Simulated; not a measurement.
# BaF2 (Frankdicksonite, Fm-3m): from the cell to its phonons

The cell of BaF2 (Frankdicksonite, Fm-3m) is at rest. What are its phonons? After the zone centre comes a 4×4×4 q mesh on a 8×8×8 k mesh.

Program: an electronic-structure code. Level of theory: DFT LDA, scalar-relativistic, plane waves, PAW; PAW set soft_1. Results are calculated unless marked as measured.

### Step 1. The starting structure

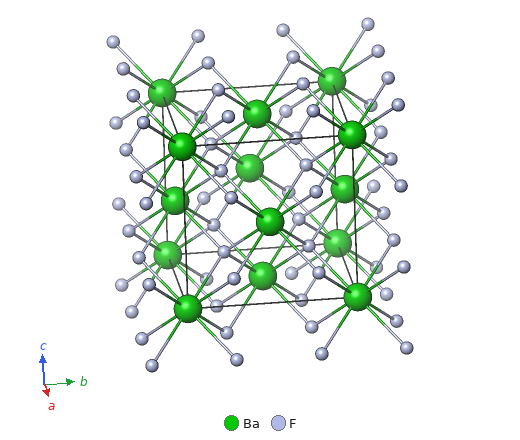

The starting structure, seen slightly off an axis (barium green, fluorine light blue). This picture shows the conventional cell, with its axes. Some periodic images of atoms are drawn too.

### Step 2. Linear response at the zone centre

The cell comes from relaxations at this level that are not shown. The zone centre comes first: it holds the modes that light can see, as far as symmetry allows. The response to a homogeneous field gives the Born charges and the dielectric tensor, and its change with displacement the Raman tensors.

input.yaml

```yaml
crystal:
  lattice:
    - [0.0, 3.0219807682, 3.0219807682]
    - [3.0219807682, 0.0, 3.0219807682]
    - [3.0219807682, 3.0219807682, 0.0]
  atoms:
    - { symbol: Ba, position: [0.0, 0.0, 0.0] }
    - { symbol: F, position: [0.25, 0.25, 0.25] }
    - { symbol: F, position: [0.75, 0.75, 0.75] }
kpoints:
  mp_grid: { grid: [8, 8, 8] }
hamiltonian:
  xc: lda
  pseudopotentials: { kind: paw, paw: { folder: soft_1 }, xc_functional: pbe }
scf:
  occupations: { method: fixed }
output:
  eigenvalues: true
phonons:
  method: dfpt
  dielectric: true
  rigid_motions: translations
  raman: true
```

The run is started by

```sh
dft run input.yaml --threads 4 --pin off --max-ram 10240MiB --backend cpu --events-out ev --progress --plain --runs-dir out
```

Numbers of over 12 decimals in the logs are rounded to 6 here.

Log:

```text
Engine: dft, x86_64-unknown-linux-gnu
Pseudopotentials: kind: paw
Pseudopotential: Ba, paw, valence charge 10, recommended cutoff 420 eV (normal), soft_1/Ba.paw
Pseudopotential: F, paw, valence charge 7, recommended cutoff 420 eV (normal), soft_1/F.paw
Functional definition: SPW92
  exchange = slater_x
  correlation = pw_c
Crystal: 3 atoms, lattice volume = 55.196 Å³
Basis set: ecut = 420 eV, 1067 PW (Γ), exchange–correlation on 60×60×60 points (8 copies of the dense FFT grid, shifted against one another)
Bands: 16, of which v1, the nominal top of the filled ones, is band 12 counted from 1 (11 counted from 0)
Symmetry: 48 space group operations
k-points: 95 of 512 (irreducible under 4 space group operations, time reversal used)
Non-local potential: Ba, projectors of the file, l = 0: 3, l = 1: 2, l = 2: 2, l = 3: 2
Non-local potential: F, projectors of the file, l = 0: 2, l = 1: 2, l = 2: 1
PAW form: soft (Blöchl's): semilocal exchange-correlation on the pseudo side does not see the compensation charge
PAW frozen core: Ba, regenerated for the run's functional, and the local potential with it (the file was generated under x = pbe(κ = 0.804, μ = 0.219515), c = pbe(β = 0.066725))
PAW frozen core: F, regenerated for the run's functional, and the local potential with it (the file was generated under x = pbe(κ = 0.804, μ = 0.219515), c = pbe(β = 0.066725))
PAW one-centre angular grid: Ba, 194 points (default); XC on 64 Gauss nodes
PAW one-centre angular grid: F, 110 points (default); XC on 64 Gauss nodes
Initial density: superposition of atomic densities (chi_scale 0.1, normalization cell, long waves kept (reshape's long-wave potential 0.00 eV rms))
Initial wavefunctions: pseudopotential atomic-orbital guess
Functional: x = slater, c = lda
SCF iter   1: F=—  HF=-7376.894035 eV  |F-HF|=—  |Δ(HF+E_count)|=         —  Δρ=1.62e-1  dr2=1.26e1  ethr=3.10e-3  ⟨swp⟩=5.3  Hψ=8393  notcnv=0  defer=114
preconditioner: auto → none  [insulator: Δε(μ)=4.558 eV  Ē_g=13.872 eV  n_scr=14 (ndim 8)  ℏωp=23.4 eV  f_vac=0.000  ε∞_Penn≈3.9]
SCF iter   2: F=—  HF=-7375.163517 eV  |F-HF|=—  |Δ(HF+E_count)|=    1.73e0  Δρ=1.29e-1  dr2=5.76e0  ethr=3.10e-3  ⟨swp⟩=4.0  Hψ=5113  notcnv=0  defer=95
SCF iter   3: F=—  HF=-7373.491233 eV  |F-HF|=—  |Δ(HF+E_count)|=    1.67e0  Δρ=1.52e-2  dr2=1.43e-1  ethr=3.10e-3  ⟨swp⟩=2.9  Hψ=3163  notcnv=0  defer=135
SCF iter   4: F=—  HF=-7373.480107 eV  |F-HF|=—  |Δ(HF+E_count)|=   1.11e-2  Δρ=6.29e-3  dr2=1.73e-2  ethr=5.97e-4  ⟨swp⟩=2.1  Hψ=3157  notcnv=0  defer=155
SCF iter   5: F=—  HF=-7373.477770 eV  |F-HF|=—  |Δ(HF+E_count)|=   2.34e-3  Δρ=7.35e-4  dr2=1.77e-4  ethr=7.20e-5  ⟨swp⟩=2.4  Hψ=2336  notcnv=0  defer=181
SCF iter   6: F=—  HF=-7373.477777 eV  |F-HF|=—  |Δ(HF+E_count)|=   6.68e-6  Δρ=5.61e-5  dr2=1.10e-6  ethr=7.37e-7  ⟨swp⟩=2.2  Hψ=3149  notcnv=0  defer=181
SCF iter   7: F=—  HF=-7373.477776 eV  |F-HF|=—  |Δ(HF+E_count)|=   6.04e-7  Δρ=1.40e-5  dr2=9.10e-8  ethr=4.60e-9  ⟨swp⟩=2.2  Hψ=2404  notcnv=0  defer=46
SCF iter   8: F=-7373.477776 eV  HF=-7373.477776 eV  |F-HF|=5.00e-11  |Δ(HF+E_count)|=   2.18e-8  Δρ=4.43e-7  dr2=8.46e-11  ethr=1.00e-12  ⟨swp⟩=9.9  Hψ=13690  notcnv=0
SCF 1 converged in 8 iterations: F = -7373.477776 eV  dr2 = 8.46e-11
  greatest PAW one-centre occupation: 0.956 electrons in one spin orbital (limit 2), on the Ba atom at site 0 (counted from 0), in its partial waves of l = 0
DFPT response loops at Γ: preconditioner auto → none (the input reference at scf.mixing.eps_inf says where Resta's filter doesn't serve); β = 0.50; Broyden in place of MSR1
── the response to a field inside a basis, on 8×8×8 k-points: an SCF that follows is theirs, and a resumed run solves both again ──
Bands: 13, of which v1, the nominal top of the filled ones, is band 12 counted from 1 (11 counted from 0)
k-points: 60 of 512 (irreducible under 12 space group operations)
Initial density: handed on by an earlier stage of this run
Initial wavefunctions: pseudopotential atomic-orbital guess (no wavefunctions were taken with the density)
Eigensolver: Dense (60 Hₖ)
SCF iter   1: F=—  HF=-7373.477401 eV  |F-HF|=—  |Δ(HF+E_count)|=         —  Δρ=5.75e-4  dr2=3.07e-5  ethr=1.00e-1
preconditioner: auto → none  [insulator: Δε(μ)=6.876 eV  Ē_g=15.115 eV  n_scr=14 (ndim 8)  ℏωp=24.5 eV  f_vac=0.108  ε∞_Penn≈3.6]
SCF iter   2: F=—  HF=-7373.477389 eV  |F-HF|=—  |Δ(HF+E_count)|=   1.19e-5  Δρ=2.19e-4  dr2=1.23e-5  ethr=1.28e-7
SCF iter   3: F=—  HF=-7373.477387 eV  |F-HF|=—  |Δ(HF+E_count)|=   2.46e-6  Δρ=1.48e-4  dr2=3.16e-6  ethr=5.12e-8
SCF iter   4: F=—  HF=-7373.477385 eV  |F-HF|=—  |Δ(HF+E_count)|=   1.14e-6  Δρ=9.36e-6  dr2=1.60e-8  ethr=1.32e-8
SCF iter   5: F=—  HF=-7373.477385 eV  |F-HF|=—  |Δ(HF+E_count)|=  3.90e-10  Δρ=1.45e-6  dr2=4.07e-10  ethr=6.67e-11
SCF iter   6: F=-7373.477385 eV  HF=-7373.477385 eV  |F-HF|=9.09e-13  |Δ(HF+E_count)|=  4.09e-11  Δρ=3.84e-8  dr2=4.05e-13  ethr=1.70e-12
SCF 1 converged in 6 iterations: F = -7373.477385 eV  dr2 = 4.05e-13
DFPT response loops at Γ: mixed as the last ones told, above
DFPT response loops at Γ: mixed as the last ones told, above
DFPT response loops at Γ: mixed as the last ones told, above
SCF converged after 8 iterations
Free energy (F): -7373.477776 eV
Harris-Foulkes:  -7373.477776 eV  (|F-HF|=5.00e-11)
Internal energy: -7373.477776 eV  (E = F + TS)
E sigma→0 (E₀):  -7373.477776 eV
Fermi energy:    3.471493 eV
--- Per-component energies (eV) ---
  E_band       = -91.240444
  E_kinetic    = 555.046688
  E_local      = -1532.158058  (includes V_loc(G=0)·N_el)
  E_nonlocal   = 275.102283
  E_hartree    = 564.332021
  E_xc         = -349.227259
  E_vxc        = -326.299829  (∫ρ·V_xc dr)
  E_paw        = -5410.969553  (= ΣΔE_a)
  E_vpaw       = -191.597119  (= ΣTr[D̂ρ^β])
  E_aug_tail   = 0.001397  (compensation charges beyond the density's cutoff)
  E_ewald      = -1476.114318
  E_core_change = 0.509023  (= ΣΔE_core)
  E_smearing   = -0.000000  (= −TS)
  E_closure    = 0.000000  (closes the sum)
  Σ components = -7373.477776   (vs F -7373.477776, Δ=0.00e0)
--- Band table (eV; the first three rows and the last of 95) ---
  k-point 0: bands = [... 8 lower, 1.6760, 3.3046, 3.3046, 3.3046, 10.2350, 12.9160, 12.9160, 15.4888]
  k-point 1: bands = [... 8 lower, 1.8811, 3.1833, 3.2877, 3.2877, 10.6141, 12.8949, 12.8949, 15.2592]
  k-point 2: bands = [... 8 lower, 2.3672, 2.9441, 3.2631, 3.2631, 11.4581, 12.8759, 12.8759, 14.6845]
  k-point 94: bands = [... 8 lower, 3.0386, 3.0796, 3.0796, 3.1319, 10.9076, 13.5855, 13.7771, 13.7771]
--- Phonons (Γ-DFPT): 2 representative perturbations + reference, on 95 of 512 k-points (Σ response iterations 7) ---
  k mesh reduced under 4 symmetry operations, with k and −k counted as one. Each operation leaves every solved perturbation unchanged. A smaller set is not considered because the run solves the response to a homogeneous field
  ASR residual: 5.004e-4 → 0.000e0 eV/Å²; symmetrization residual: 1.250e-6 eV/Å²
  ASR residual per site (eV/Å²): 5.00e-4 3.74e-4 3.74e-4
  Γ frequencies (cm⁻¹): 0.00 0.00 0.00 200.02 200.02 200.02 255.45 255.45 255.45
  ε∞ (high-frequency dielectric tensor):
        2.468846    -0.000000    -0.000000
        0.000000     2.468846     0.000000
       -0.000000    -0.000000     2.468846
  ε⁰ (static dielectric tensor: ions relaxed, cell fixed):
        7.685395     0.000000     0.000000
        0.000000     7.685395    -0.000000
        0.000000    -0.000000     7.685395
  ε⁰ − ε∞ (ionic part):
        5.216549     0.000000     0.000000
        0.000000     5.216549    -0.000000
        0.000000    -0.000000     5.216549
  softest optical mode at Γ: 200.02 cm⁻¹; the repairs (sum rule, projections) moved no ω² at Γ by more than (2.35 cm⁻¹)²
  Born effective charges Z* (e; rows j = field, columns β = displacement):
    site 0:
         2.63965   -0.00000    0.00000
         0.00000    2.63965    0.00000
         0.00000   -0.00000    2.63965
    site 1:
        -1.31982    0.00000   -0.00000
        -0.00000   -1.31982   -0.00000
         0.00000    0.00000   -1.31982
    site 2:
        -1.31982    0.00000   -0.00000
        -0.00000   -1.31982   -0.00000
         0.00000    0.00000   -1.31982
  Z* charge neutrality: 2.947e-5 e pre-enforcement
  k-mesh period / interband length: 34.2 Å / 0.95 Å = 35.93 at k = (0.0000, 0.0000, 0.0000), direct gap 6.930 eV — 14 or more, which is no proof of convergence
  Raman tensors (in the event stream and the table raman_tensors.tsv): an entry may err by 3.8e-3 Å², one of the second-order susceptibility by 8.5e-21 pm/V (basis, points and sum rule); their sum over the sites missed zero by 2.220e-16 Å² ahead of its enforcement
  optical modes at Γ without the LO–TO term, one row a degenerate level:
      ω (cm⁻¹)  modes    IR ((D/Å)²/amu)  static Raman (Å⁴/amu)  depolarisation
        200.02      3            16.2037                 0.0000               —
        255.45      3             0.0000                 7.2815           0.750
  optical modes at Γ + LO–TO along q̂ = [1.0000, 0.0000, 0.0000]:
      ω (cm⁻¹)  modes    IR ((D/Å)²/amu)  static Raman (Å⁴/amu)  depolarisation
        200.02      2            10.8025                 0.0000               —
        255.45      3             0.0000                 7.2815           0.750
        352.91      1             5.4012                 0.0000               —
  optical modes at Γ + LO–TO along q̂ = [0.0000, 1.0000, 0.0000]:
      ω (cm⁻¹)  modes    IR ((D/Å)²/amu)  static Raman (Å⁴/amu)  depolarisation
        200.02      2            10.8025                 0.0000               —
        255.45      3             0.0000                 7.2815           0.750
        352.91      1             5.4012                 0.0000               —
  optical modes at Γ + LO–TO along q̂ = [0.0000, 0.0000, 1.0000]:
      ω (cm⁻¹)  modes    IR ((D/Å)²/amu)  static Raman (Å⁴/amu)  depolarisation
        200.02      2            10.8025                 0.0000               —
        255.45      3             0.0000                 7.2815           0.750
        352.91      1             5.4012                 0.0000               —
```

Run time: 56 s. Hardware: 4 threads of Intel Xeon Platinum 8488C (Sapphire Rapids), shared host; peak memory 1 GiB.

Reading the cycles: dr2 is the Hartree energy of the density residual (eV), the measure of convergence; HF is the Harris–Foulkes estimate of the energy, which meets the free energy F at convergence.

This step gave:

* gap on the k-mesh: 6.763 eV
* volume per atom: 18.40 Å³
* sum-rule residual before enforcement: 5.00e-4 eV/Å²
* miss of the charge sum rule: 2.95e-5 e
* point group: m-3m
* highest optical mode at the zone centre (no LO-TO term): 255.4 cm⁻¹
* lowest optical zone-centre mode: 200.0 cm⁻¹
* mean high-frequency dielectric constant: 2.469
* largest Born charge (third of the trace): 2.640 e
* mean static dielectric constant: 7.685
* top of the zone-centre spectrum with the field: 352.9 cm⁻¹

Without the LO-TO term. Patterns of degenerate modes are one choice out of their space. Modes at Γ, with each element's share of the kinetic energy:

| mode | frequency (cm⁻¹) | symmetry | Ba % | F % |
| --- | --- | --- | --- | --- |
| 1 | 0.0 | acoustic | 78 | 22 |
| 2 | 0.0 | acoustic | 78 | 22 |
| 3 | 0.0 | acoustic | 78 | 22 |
| 4 | 200.0 | T1u | 22 | 78 |
| 5 | 200.0 | T1u | 22 | 78 |
| 6 | 200.0 | T1u | 22 | 78 |
| 7 | 255.4 | T2g | 0 | 100 |
| 8 | 255.4 | T2g | 0 | 100 |
| 9 | 255.4 | T2g | 0 | 100 |

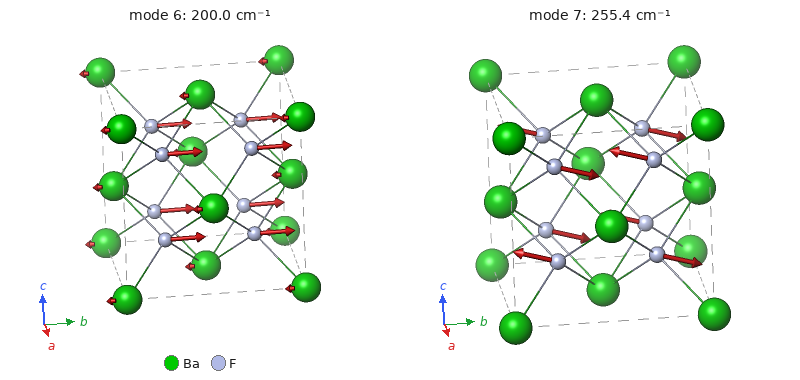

Displacement patterns of modes 6 and 7 at Γ; arrows are exaggerated. Some periodic images of atoms are drawn too.

Optical modes at the zone centre, without and with the macroscopic field of the longitudinal modes; each column is sorted by frequency, so a row need not hold one and the same mode. Modes with and without the field, by row:

| rank among optical modes | no field (cm⁻¹) | q along (1, 0, 0) (cm⁻¹) |
| --- | --- | --- |
| 1 | 200 | 200 |
| 2 | 200 | 200 |
| 3 | 200 | 255.4 |
| 4 | 255.4 | 255.4 |
| 5 | 255.4 | 255.4 |
| 6 | 255.4 | 352.9 |

Born charge (rows field, columns displacement) (e), principal values of the symmetric part by kind of site:

| atom | atoms with these values | low | middle | high | mean |
| --- | --- | --- | --- | --- | --- |
| Ba1 | 1 | 2.64 | 2.64 | 2.64 | 2.64 |
| F2 | 2 | -1.32 | -1.32 | -1.32 | -1.32 |

In full for Ba1:

```
2.64 0.00 0.00
0.00 2.64 0.00
0.00 0.00 2.64
```

High-frequency dielectric tensor:

```
2.47 0.00 0.00
0.00 2.47 0.00
0.00 0.00 2.47
```

Static dielectric tensor (ions relaxed, fixed cell):

```
7.69 0.00 0.00
0.00 7.69 0.00
0.00 0.00 7.69
```

Transverse modes. Lines of the infrared spectrum (strongest = 100):

| position (cm⁻¹) | label | relative intensity |
| --- | --- | --- |
| 200 | T1u | 100 |
| 255 | T2g | 0.0 |

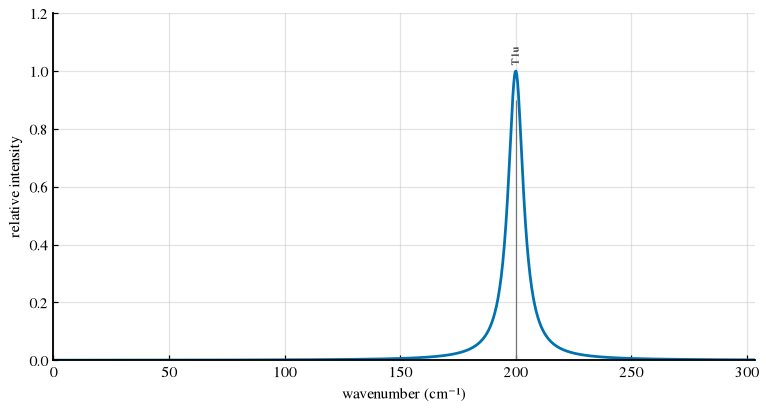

The infrared spectrum, broadened with Lorentzians of width 8 cm⁻¹; bars mark the lines.

Activity x (w_L - w)^4 (n + 1)/w, 532 nm, 300 K; modes without the macroscopic field alone. Lines of the Raman spectrum (strongest = 100):

| position (cm⁻¹) | label | relative intensity |
| --- | --- | --- |
| 200 | T1u | 0.0 |
| 255 | T2g | 100 |

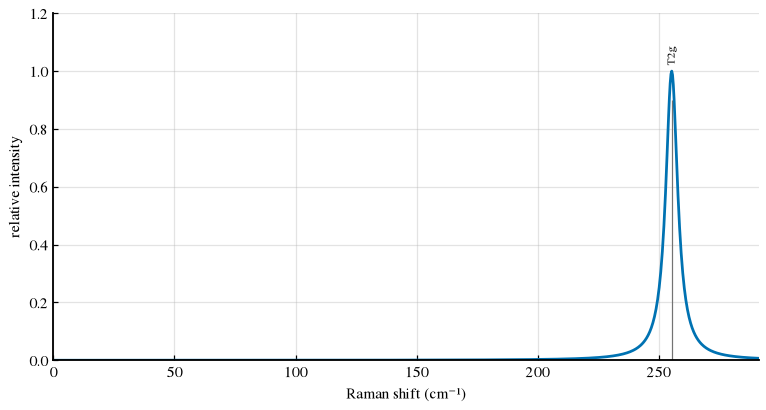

The Raman spectrum, broadened with Lorentzians of width 6 cm⁻¹; bars mark the lines.

Before it was imposed, the acoustic sum rule was missed by 5.0e-4 eV/Å² and the charge sum rule by 2.9e-5 e. Small misses are needed for a sound result but don't prove that mesh and cutoff are converged. The lowest optical mode is real, 200 cm⁻¹.

[end of part 1 of 2]

[Logs are printed without paths, hosts, clocks, repeated set-up lines and the standing remarks that a program may print on its own settings, such as how far it seeks lower states.]

[Hosts, paths, dates, database ids (printed as entryN), source tags and the programs' standing remarks are cut or masked in the printed files.]
